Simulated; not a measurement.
# Infrared and Raman spectrum of Cu₂O from first principles

Cuprite (Cu₂O, space group Pn3̄m, No. 224), a = 4.222 Å. The modes were computed with PBEsol by linear response (a plane-wave cutoff of 420 eV and 8 × 8 × 8 k-points), at the computed lattice constants. Each line is drawn with a width of 10 cm⁻¹, chosen for the plot; the lines are those of transverse modes, and the longitudinal ones of polar modes lie higher.

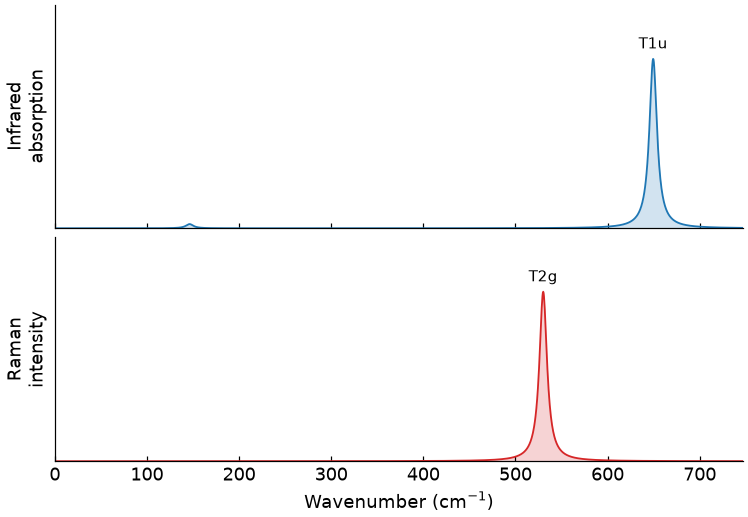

## Read from the plot

1. At which wavenumber is the strongest infrared line?
2. How many lines does the infrared spectrum show, counting those above 3 % of the strongest?
3. Is there a mode that shows in both spectra, and what does that say about the crystal?

## Answers

1. 649.5 cm⁻¹.
2. One, although there are 15 optical modes at the zone centre.
3. No. That fits a crystal with a centre of inversion.

| frequency (cm⁻¹) | modes | symmetry | infrared (strongest = 100) | Raman (strongest = 100) |
| --- | --- | --- | --- | --- |
| 68.0 | 3 | T2u | 0 | 0 |
| 83.9 | 2 | Eu | 0 | 0 |
| 146.3 | 3 | T1u | 2.5 | 0 |
| 358.2 | 1 | A2u | 0 | 0 |
| 530.1 | 3 | T2g | 0 | 100 |
| 649.5 | 3 | T1u | 100 | 0 |

Run time: 9.2 min on 4 threads of Arm Neoverse V1, shared host (DFPT phonons and Raman tensors, PBEsol, Cu2O, 6 atoms, k-mesh 8×8×8, cutoff 420 eV).
